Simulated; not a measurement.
## EuZn2Sb2: which magnetic order is lowest

Wanted: the moments of EuZn2Sb2 and the energy of each order that was tried.

Method: PBEsol with U = 6 eV on Eu f; plane-wave spin-polarised DFT, collinear, default PAW files, self-consistent single point.

The experiments to compare with:

“Observation of paramagnetic spin-degeneracy lifting in EuZn2Sb2” (2024, arxiv:2407.14481) reports for EuZn2Sb2, trigonal, by SQUID magnetisation (single crystal grown from Zn-Sb flux, 1.72 K): moment (saturated moment per Eu, field in ab plane above 3.4 T) 6.59 μB [field-polarised saturation moment converted from 70 emu/g, not the zero-field ordered …].

### 1. Starting point

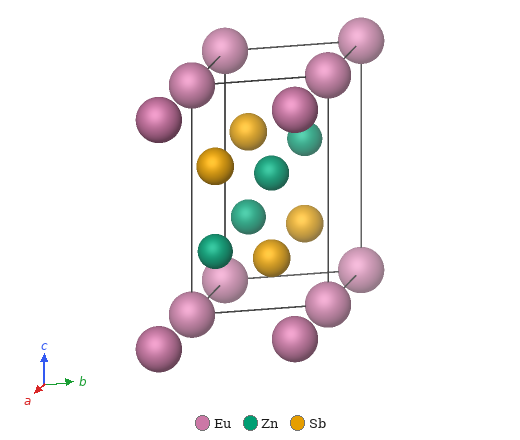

The cell as given, slightly off an axis (europium pink, zinc teal, antimony orange). 2×1×1 cells are drawn. Some periodic images of atoms are drawn too.

As a file:

```cif
data_structure
_symmetry_space_group_name_H-M 'P 1'
_symmetry_Int_Tables_number 1
_cell_length_a 4.5109
_cell_length_b 4.5109
_cell_length_c 7.5225
_cell_angle_alpha 90.000
_cell_angle_beta 90.000
_cell_angle_gamma 120.000
_cell_volume 132.56
loop_
_atom_site_label
_atom_site_type_symbol
_atom_site_fract_x
_atom_site_fract_y
_atom_site_fract_z
_atom_site_occupancy
Eu1 Eu 0.00000 0.00000 0.00000 1
Zn2 Zn 0.66667 0.33333 0.36150 1
Zn3 Zn 0.33333 0.66667 0.63850 1
Sb4 Sb 0.66667 0.33333 0.73257 1
Sb5 Sb 0.33333 0.66667 0.26743 1
```

### 2. Run 1 (ferro +)

A self-consistent run from these starting moments shows which magnetic state they lead to.

All moments start parallel, the simplest order.

Input file input.yaml:

```yaml
crystal:
  lattice:
    - [4.5108652591, 0.0, 0.0]
    - [-2.2554326296, 3.9065239075, 0.0]
    - [0.0, 0.0, 7.52254615]
  atoms:
    - { symbol: Eu, position: [0.0, 0.0, 0.0], spin: 7.0 }
    - { symbol: Zn, position: [0.66666667, 0.33333333, 0.36150299] }
    - { symbol: Zn, position: [0.33333333, 0.66666667, 0.63849701] }
    - { symbol: Sb, position: [0.66666667, 0.33333333, 0.73257433] }
    - { symbol: Sb, position: [0.33333333, 0.66666667, 0.26742567] }
magnetization:
  spin_polarized: true
kpoints:
  mp_grid: { grid: [10, 10, 6] }
hamiltonian:
  xc: pbesol
  hubbard: { sites: [{ species: Eu, l: f, u_eff: 6.0 }] }
scf:
  occupations: { method: fermi_dirac, width: 0.05 }
  lower_state_search: "off"
checkpoint:
  write: ground.run
  compress: false
  write_wavefunctions: false
  write_every: 100000
```

The run is started by

```console
$ dft run input.yaml --threads 4 --pin off --max-ram 8192MiB --backend cpu --events-out ev --progress --plain --runs-dir out
```

Numbers of over 12 decimals in the logs are rounded to 6 here.

The log of the run:

```text
Eu: projections on atomic orbitals take those of the free atom [Kr 4d10] 4f7 5s2 5p6 5d0 6s2, of charge +0.00 (hamiltonian.pseudopotentials.projection_atoms); the dataset's partial waves leave at most 1.0e-3 of an orbital's norm unspanned inside its sphere
Zn: projections on atomic orbitals take those of the free atom [Ar] 3d10 4s2, of charge +0.00 (hamiltonian.pseudopotentials.projection_atoms); the dataset's partial waves leave at most 6.8e-7 of an orbital's norm unspanned inside its sphere
Sb: projections on atomic orbitals take those of the free atom [Kr] 4d10 5s2 5p3, of charge +0.00 (hamiltonian.pseudopotentials.projection_atoms); the dataset's partial waves leave at most 3.6e-6 of an orbital's norm unspanned inside its sphere
Engine: dft, aarch64-unknown-linux-gnu
Pseudopotentials: kind: paw
Pseudopotential: Eu, paw, valence charge 17, recommended cutoff 420 eV (normal), Eu.paw
Pseudopotential: Zn, paw, valence charge 12, recommended cutoff 420 eV (normal), Zn.paw
Pseudopotential: Sb, paw, valence charge 15, recommended cutoff 420 eV (normal), Sb.paw
Functional definition: PBEsol
  exchange = pbesol_x
  correlation = pbesol_c
Crystal: 5 atoms, lattice volume = 132.561 Å³
Basis set: ecut = 420 eV, 2575 PW (Γ)
Bands: 47, of which v1, the nominal top of the filled ones, is band 36 counted from 1 (35 counted from 0)
Symmetry: 12 space group operations
Space group: P-3m1 (ITA 164), of the structure as read, at distance tolerance 5.1e-5 Å
Magnetic group: BNS 164.85 (UNI 1315), of the structure as read, at distance tolerance 5.1e-5 Å
k-points: 72 of 600
Non-local potential: Eu, projectors of the file, l = 0: 3, l = 1: 2, l = 2: 2, l = 3: 3
Non-local potential: Zn, projectors of the file, l = 0: 2, l = 1: 2, l = 2: 3, l = 3: 1
Non-local potential: Sb, projectors of the file, l = 0: 2, l = 1: 2, l = 2: 2, l = 3: 2
PAW form: soft (Blöchl's): semilocal exchange-correlation on the pseudo side does not see the compensation charge
PAW frozen core: Eu, regenerated for the run's functional, and the local potential with it (the file was generated under x = pbe(κ = 0.804, μ = 0.219515), c = pbe(β = 0.066725))
PAW frozen core: Zn, regenerated for the run's functional, and the local potential with it (the file was generated under x = pbe(κ = 0.804, μ = 0.219515), c = pbe(β = 0.066725))
PAW frozen core: Sb, regenerated for the run's functional, and the local potential with it (the file was generated under x = pbe(κ = 0.804, μ = 0.219515), c = pbe(β = 0.066725))
PAW one-centre angular grid: Eu, 590 points (default); XC on 64 Gauss nodes
PAW one-centre angular grid: Zn, 590 points (default); XC on 64 Gauss nodes
PAW one-centre angular grid: Sb, 590 points (default); XC on 64 Gauss nodes
Initial density: superposition of atomic densities (chi_scale 0.1, normalization cell)
Starting moments: Σ|m| = 7 μB on 1 of 5 sites
Initial wavefunctions: pseudopotential atomic-orbital guess
Functional: x = pbesol(κ = 0.804, μ = 0.123457), c = pbesol(β = 0.046)
SCF iter   1: F=—  HF=-28043.655591 eV  |F-HF|=—  |Δ(HF+E_count)|=         —  Δρ=1.79e-1 (↑1.79e-1 ↓1.35e-1)  dr2=7.07e0  dr2_m=2.96e1  M=7.074 μB ∫|m|=7.673 μB  β_m=1.00  ethr=3.10e-3  ⟨swp⟩=7.0  Hψ=28163  notcnv=0
preconditioner: auto → Kerker (q_TF=auto, 2.459 Å⁻¹)  [metal: Δε(μ)=0.004 eV  Ē_g=9.954 eV  σ=0.050 eV  W_gap=0.02  n_scr=34 (ndim 8)  ℏωp=22.6 eV  f_vac=0.016  D(μ)=0.69/eV (n_scr^D=2)]
spin=Collinear: Kerker preconditioning applied to the charge; magnetization (m = ρ↑ − ρ↓) channel mixes plain (no charge-response kernel on spin).
SCF iter   2: F=—  HF=-28035.388228 eV  |F-HF|=—  |Δ(HF+E_count)|=    8.27e0  Δρ=3.39e-2 (↑3.39e-2 ↓1.70e-2)  dr2=2.56e0  dr2_m=6.10e-1  M=7.005 μB ∫|m|=7.406 μB  β_m=1.00  ethr=3.10e-3  ⟨swp⟩=3.0  Hψ=17236  notcnv=0  defer=635
SCF iter   3: F=—  HF=-28038.348767 eV  |F-HF|=—  |Δ(HF+E_count)|=    2.96e0  Δρ=8.47e-3 (↑8.47e-3 ↓6.31e-3)  dr2=7.67e-1  dr2_m=7.05e-3  M=6.995 μB ∫|m|=7.285 μB  β_m=1.00  ethr=3.10e-3  ⟨swp⟩=3.5  Hψ=12720  notcnv=0  defer=628
SCF iter   4: F=—  HF=-28041.033927 eV  |F-HF|=—  |Δ(HF+E_count)|=    2.69e0  Δρ=7.77e-3 (↑7.77e-3 ↓2.66e-3)  dr2=6.85e-2  dr2_m=1.96e-2  M=6.994 μB ∫|m|=7.224 μB  β_m=0.30  ethr=1.08e-3  ⟨swp⟩=3.5  Hψ=15029  notcnv=0  defer=552
SCF iter   5: F=—  HF=-28043.174858 eV  |F-HF|=—  |Δ(HF+E_count)|=    2.14e0  Δρ=4.09e-3 (↑1.70e-3 ↓4.09e-3)  dr2=3.34e-2  dr2_m=6.67e-3  M=6.997 μB ∫|m|=7.224 μB  β_m=1.00  ethr=9.65e-5  ⟨swp⟩=2.9  Hψ=15280  notcnv=0  defer=544
SCF iter   6: F=—  HF=-28043.911805 eV  |F-HF|=—  |Δ(HF+E_count)|=   7.37e-1  Δρ=2.01e-3 (↑1.69e-3 ↓2.01e-3)  dr2=2.14e-2  dr2_m=9.32e-4  M=6.997 μB ∫|m|=7.213 μB  β_m=1.00  ethr=4.71e-5  ⟨swp⟩=2.5  Hψ=12684  notcnv=0  defer=544
SCF iter   7: F=—  HF=-28044.290241 eV  |F-HF|=—  |Δ(HF+E_count)|=   3.78e-1  Δρ=5.39e-3 (↑5.39e-3 ↓7.30e-4)  dr2=3.33e-2  dr2_m=8.77e-3  M=6.993 μB ∫|m|=7.196 μB  β_m=0.30  ethr=3.02e-5  ⟨swp⟩=3.2  Hψ=13447  notcnv=0  defer=544
SCF iter   8: F=—  HF=-28044.398839 eV  |F-HF|=—  |Δ(HF+E_count)|=   1.09e-1  Δρ=1.41e-3 (↑1.41e-3 ↓7.88e-4)  dr2=2.34e-3  dr2_m=9.30e-4  M=6.995 μB ∫|m|=7.206 μB  β_m=1.00  ethr=3.02e-5  ⟨swp⟩=2.5  Hψ=12579  notcnv=0  defer=544
SCF iter   9: F=—  HF=-28044.465799 eV  |F-HF|=—  |Δ(HF+E_count)|=   6.70e-2  Δρ=4.60e-4 (↑4.08e-4 ↓4.60e-4)  dr2=5.47e-4  dr2_m=3.44e-5  M=6.996 μB ∫|m|=7.207 μB  β_m=1.00  ethr=3.30e-6  ⟨swp⟩=2.2  Hψ=11499  notcnv=0  defer=544
SCF iter  10: F=—  HF=-28044.495953 eV  |F-HF|=—  |Δ(HF+E_count)|=   3.02e-2  Δρ=4.60e-4 (↑4.60e-4 ↓2.68e-4)  dr2=3.93e-4  dr2_m=8.71e-5  M=6.996 μB ∫|m|=7.206 μB  β_m=0.30  ethr=7.71e-7  ⟨swp⟩=2.3  Hψ=11857  notcnv=0  defer=544
SCF iter  11: F=—  HF=-28044.510279 eV  |F-HF|=—  |Δ(HF+E_count)|=   1.43e-2  Δρ=5.15e-4 (↑5.15e-4 ↓1.29e-4)  dr2=2.62e-4  dr2_m=8.26e-5  M=6.996 μB ∫|m|=7.205 μB  β_m=0.30  ethr=5.53e-7  ⟨swp⟩=2.0  Hψ=11341  notcnv=0  defer=544
Mixer restart at iter 11: flushing history
spin-set hold released at iteration 11 (settled: charge residual and site-moment steps within their bounds): the magnetisation degrees of freedom join the quasi-Newton model from the next iteration; the mixer history was flushed
SCF iter  12: F=—  HF=-28044.517436 eV  |F-HF|=—  |Δ(HF+E_count)|=   7.16e-3  Δρ=1.65e-4 (↑1.65e-4 ↓1.51e-4)  dr2=1.70e-5  dr2_m=2.23e-5  M=6.996 μB ∫|m|=7.206 μB  β_m=0.65  ethr=3.69e-7  ⟨swp⟩=2.0  Hψ=11291  notcnv=0  defer=544
SCF iter  13: F=—  HF=-28044.525428 eV  |F-HF|=—  |Δ(HF+E_count)|=   7.99e-3  Δρ=8.52e-4 (↑8.52e-4 ↓8.16e-5)  dr2=6.43e-4  dr2_m=2.57e-4  M=6.995 μB ∫|m|=7.203 μB  β_m=0.52  ethr=2.40e-8  ⟨swp⟩=3.1  Hψ=17561  notcnv=0  defer=544
SCF iter  14: F=—  HF=-28044.525022 eV  |F-HF|=—  |Δ(HF+E_count)|=   4.06e-4  Δρ=1.17e-4 (↑1.17e-4 ↓8.05e-5)  dr2=4.49e-6  dr2_m=1.13e-5  M=6.996 μB ∫|m|=7.205 μB  β_m=0.76  ethr=2.40e-8  ⟨swp⟩=2.7  Hψ=12564  notcnv=0  defer=544
SCF iter  15: F=—  HF=-28044.525030 eV  |F-HF|=—  |Δ(HF+E_count)|=   7.71e-6  Δρ=3.02e-5 (↑3.02e-5 ↓1.52e-5)  dr2=1.60e-6  dr2_m=4.51e-7  M=6.996 μB ∫|m|=7.205 μB  β_m=0.88  ethr=6.33e-9  ⟨swp⟩=2.0  Hψ=11719  notcnv=0  defer=544
SCF iter  16: F=—  HF=-28044.525030 eV  |F-HF|=—  |Δ(HF+E_count)|=   5.07e-7  Δρ=1.17e-5 (↑1.17e-5 ↓1.15e-5)  dr2=7.27e-7  dr2_m=2.09e-9  M=6.996 μB ∫|m|=7.205 μB  β_m=0.76  ethr=2.25e-9  ⟨swp⟩=2.0  Hψ=10188  notcnv=0  defer=544
SCF iter  17: F=—  HF=-28044.525030 eV  |F-HF|=—  |Δ(HF+E_count)|=   1.05e-7  Δρ=4.53e-6 (↑4.53e-6 ↓4.41e-6)  dr2=3.33e-7  dr2_m=1.54e-9  M=6.996 μB ∫|m|=7.205 μB  β_m=0.88  ethr=1.02e-9  ⟨swp⟩=2.0  Hψ=8093  notcnv=0  defer=544
SCF iter  18: F=-28044.525030 eV  HF=-28044.525030 eV  |F-HF|=1.14e-8  |Δ(HF+E_count)|=   1.09e-7  Δρ=1.76e-6 (↑1.71e-6 ↓1.76e-6)  dr2=8.15e-8  dr2_m=4.58e-11  M=6.996 μB ∫|m|=7.205 μB  ethr=1.41e-10  ⟨swp⟩=13.1  Hψ=30729  notcnv=0
SCF 1 converged in 18 iterations: F = -28044.525030 eV  dr2 = 8.15e-8
  greatest PAW one-centre occupation: 1.000 electrons in one spin orbital (limit 2), on the Eu atom at site 0 (counted from 0), in its partial waves of l = 0
SCF converged after 18 iterations
Magnetization: 6.9958 μB (38.9979 up, 32.0021 down)
Absolute magnetization: 7.2066 μB (∫|ρ↑−ρ↓|, with the PAW one-centre terms)
Spin contamination: 0.0256 ħ² per cell (⟨S²⟩ above its minimum at these occupations)
Per-site moments (μB) at R_I (Å): [(6.930706, 1.357474), (-0.00859549, 1.113252), (-0.00859549, 1.113252), (-0.023095, 1.113252), (-0.023095, 1.113252)]
Free energy (F): -28044.525030 eV
Harris-Foulkes:  -28044.525030 eV  (|F-HF|=1.14e-8)
Internal energy: -28044.522212 eV  (E = F + TS)
E sigma→0 (E₀):  -28044.523621 eV
Entropy (-TS):   -0.002818 eV (-0.564 meV/atom)
Fermi energy:    9.501365 eV
--- Per-component energies (eV) ---
  E_band       = -318.423971
  E_kinetic    = 1029.104554
  E_local      = -8868.217028  (includes V_loc(G=0)·N_el)
  E_nonlocal   = 2442.111001
  E_hartree    = 3806.320763
  E_xc         = -721.366959
  E_vxc        = -499.612076  (∫ρ·V_xc dr)
  E_hubbard    = 0.096879  (on-site DFT+U / exact-exchange correction)
  E_vhub       = -20.771783  (the Hubbard potential's part of the band-sum identity)
  E_paw        = -18874.223953  (= ΣΔE_a)
  E_vpaw       = -2013.676074  (= ΣTr[D̂ρ^β])
  E_aug_tail   = -0.000712  (compensation charges beyond the density's cutoff)
  E_ewald      = -6861.192012
  E_core_change = 2.845255  (= ΣΔE_core)
  E_smearing   = -0.002818  (= −TS)
  E_closure    = -0.000000  (closes the sum)
  Σ components = -28044.525030   (vs F -28044.525030, Δ=0.00e0)
Occupation matrices written to <dir>
```

Run time: 29 s. Hardware: 4 threads of Arm Neoverse V2, shared host; peak memory 1.1 GiB; 1.8 min of CPU time.

The column dr2 measures how far the density is from self-consistency, as an energy; F and HF (Harris–Foulkes) agree once it is small.

Site moment by atom:

```csv
atom,site moment (μB)
Eu1,6.93
Zn2,-0.01
Zn3,-0.01
Sb4,-0.02
Sb5,-0.02
```

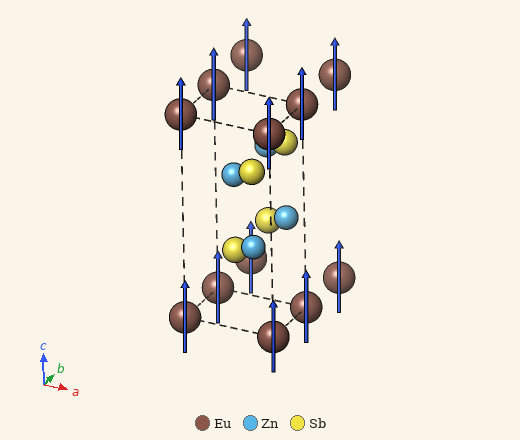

Site moment as arrows, the longest 6.93 μB. Up and down stand for the sign. Arrows give size and sign along the axis of quantisation, drawn up and down the page. 1×2×1 cells are drawn. Some periodic images of atoms are drawn too.

The run ends ferromagnetic, with moments up to 6.93 μB.

### 3. Run 2 (antiferro q=(0,1/2,0) +−)

Wavevectors q are in fractions of the reciprocal vectors of the first cell as typed.

Now an order with opposed moments, at the same cutoff and smearing.

The cell is doubled to 10 atoms to hold this order.

input.yaml, the sections that differ from step 2:

```yaml
crystal:
  lattice:
    - [4.5108652591, 0.0, 0.0]
    - [-4.5108652592, 7.813047815, 0.0]
    - [0.0, 0.0, 7.52254615]
  atoms:
    - { symbol: Eu, position: [0.0, 0.0, 0.0], spin: 7.0 }
    - { symbol: Eu, position: [0.0, 0.5, 0.0], spin: -7.0 }
    - { symbol: Zn, position: [0.66666667, 0.166666665, 0.36150299] }
    - { symbol: Zn, position: [0.66666667, 0.666666665, 0.36150299] }
    - { symbol: Zn, position: [0.33333333, 0.333333335, 0.63849701] }
    - { symbol: Zn, position: [0.33333333, 0.833333335, 0.63849701] }
    - { symbol: Sb, position: [0.66666667, 0.166666665, 0.73257433] }
    - { symbol: Sb, position: [0.66666667, 0.666666665, 0.73257433] }
    - { symbol: Sb, position: [0.33333333, 0.333333335, 0.26742567] }
    - { symbol: Sb, position: [0.33333333, 0.833333335, 0.26742567] }
kpoints:
  mp_grid: { grid: [10, 5, 6] }
# magnetization, hamiltonian, scf, checkpoint: as in step 2
```

The log of the run:

```text
[...]
Crystal: 10 atoms, lattice volume = 265.122 Å³
Basis set: ecut = 420 eV, 5165 PW (Γ)
Bands: 94, of which v1, the nominal top of the filled ones, is band 71 counted from 1 (70 counted from 0)
Symmetry: 4 space group operations
[...]
k-points: 96 of 300
[...]
Starting moments: Σ|m| = 14 μB on 2 of 10 sites
Starting magnetic order: antiferromagnet; a translation exchanges its spin sublattices: spin-degenerate at every k-point
[...]
SCF iter   1: F=—  HF=-56087.433204 eV  |F-HF|=—  |Δ(HF+E_count)|=         —  Δρ=1.59e-1 (↑1.59e-1 ↓1.59e-1)  dr2=1.42e1  dr2_m=5.93e1  M=0.000 μB ∫|m|=15.125 μB  β_m=1.00  ethr=3.10e-3  ⟨swp⟩=6.0  Hψ=37501  notcnv=0  defer=13
[...]
SCF iter  19: F=-56089.049183 eV  HF=-56089.049183 eV  |F-HF|=1.15e-8  |Δ(HF+E_count)|=   4.62e-8  Δρ=6.38e-7 (↑6.38e-7 ↓6.38e-7)  dr2=2.24e-8  dr2_m=6.02e-11  M=0.000 μB ∫|m|=14.341 μB  ethr=7.04e-11  ⟨swp⟩=2.9  Hψ=18251  notcnv=0
SCF 1 converged in 19 iterations: F = -56089.049183 eV  dr2 = 2.24e-8
[...]
SCF converged after 19 iterations
Magnetization: 0.0000 μB (71.0000 up, 71.0000 down)
Absolute magnetization: 14.3458 μB (∫|ρ↑−ρ↓|, with the PAW one-centre terms)
[...]
Per-site moments (μB) at R_I (Å): [(6.936669, 1.357474), (-6.936669, 1.357474), (0.00233569, 1.113252), (-0.00233569, 1.113252), (-0.00233569, 1.113252), (0.00233569, 1.113252), (-0.00252167, 1.113252), (0.00252167, 1.113252), (0.00252167, 1.113252), (-0.00252167, 1.113252)]
Free energy (F): -56089.049183 eV
[...]
Internal energy: -56089.043961 eV  (E = F + TS)
E sigma→0 (E₀):  -56089.046572 eV
Entropy (-TS):   -0.005222 eV (-0.522 meV/atom)
Fermi energy:    9.507443 eV
[...]
Occupation matrices written to <dir>
```

Run time: 69 s. Hardware: 4 threads; peak memory 3.5 GiB; 4.5 min of CPU time.

Site moment by atom:

```csv
atom,site moment (μB)
Eu1,6.94
Eu2,-6.94
Zn3,0.00
Zn4,0.00
Zn5,0.00
Zn6,0.00
Sb7,0.00
Sb8,0.00
Sb9,0.00
Sb10,0.00
```

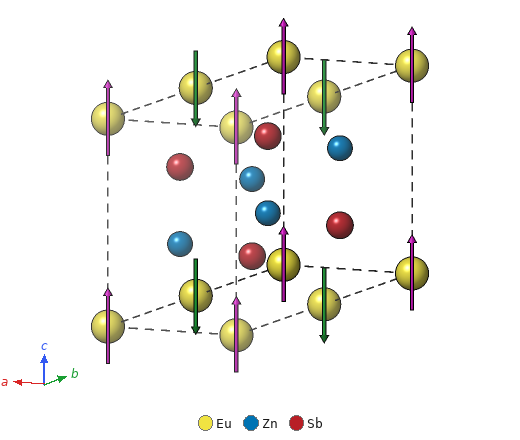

Site moment as arrows, the longest 6.94 μB. Up and down stand for the sign. Arrows give size and sign along the axis of quantisation, drawn up and down the page. The two directions have two colours. Some periodic images of atoms are drawn too.

The run ends antiferromagnetic, with moments up to 6.94 μB, 0.0878 meV an atom above the first run in free energy.

### 4. The states side by side

Lowest of the starts tried; no proof of the ground state. Ranking, by row:

```csv
typed order,final state,order kept,energy over the lowest (meV an atom),energy (meV a magnetic atom),largest moment (μB),net moment (μB a cell),atoms
ferro +,ferromagnetic,yes,0,0,6.931,6.996,5
"antiferro q=(0,1/2,0) +-",antiferromagnetic,yes,0.088,0.439,6.937,0,10
```

### 5. Summary of results

```
lowest state found                : ferromagnetic (typed ferro +)
largest site moment in that state : 6.93 μB
net moment a cell in that state   : 7 μB
next state                        : antiferromagnetic, 0.439 meV a magnetic atom higher
```

**Reading.** Of the runs that finished, the ferromagnetic state from the start «ferro +» lies lowest, with moments up to 6.93 μB, 0.44 meV a magnetic atom below the next, an antiferromagnetic state. The two lowest states lie so close that the mesh, the functional or spin–orbit coupling could swap them. The moments on Eu change by no more than 1 % between the orders, so they keep their size. These are free energies at a smearing of 0.05 eV; extrapolated to zero width the step to the next state is 0.335 meV a magnetic atom.

Caveats: Only free energies at a smearing of 0.05 eV are compared; with states at the Fermi level the differences shift at zero width. Only 2 distinct collinear end states were compared; further patterns, canted and longer-period orders are not in the ranking. Computed site moments are spin alone, and a bulk measurement is set against the net moment of the parallel state; measured ones hold the orbital part as well. The cell is a computed entry of a database, at its computed volume; whether it is the phase that this substance takes at low temperature was not checked, so the results belong to this structure alone. The program's own search for lower states was off in the run that this rests on. The 4f shell is half filled, so it carries no orbital moment to first order.

Calculation against experiment:

```
                                     quantity  measured  PBEsol with U = 6 eV on Eu f
moment (net of the parallel state, a Eu) (μB)      6.59                 7.00 (+6.2 %)
```

Measured values from arxiv:2407.14481 (2024).

Verdict: The moment is off by +6.2 %. No cell relaxation is part of this session.

[Logs and program files are shortened in this print: banners, set-up blocks, solver, clock and traceback lines can be left out without a mark of their own.]

[Logs are printed without paths, hosts, clocks, repeated set-up lines and the standing remarks that a program may print on its own settings, such as how far it seeks lower states.]

[Hosts, paths, dates, database ids (printed as entryN), source tags and the programs' standing remarks are cut or masked in the printed files.]

[Where a cell is said to come from a database of computed structures, the database is the Materials Project.]
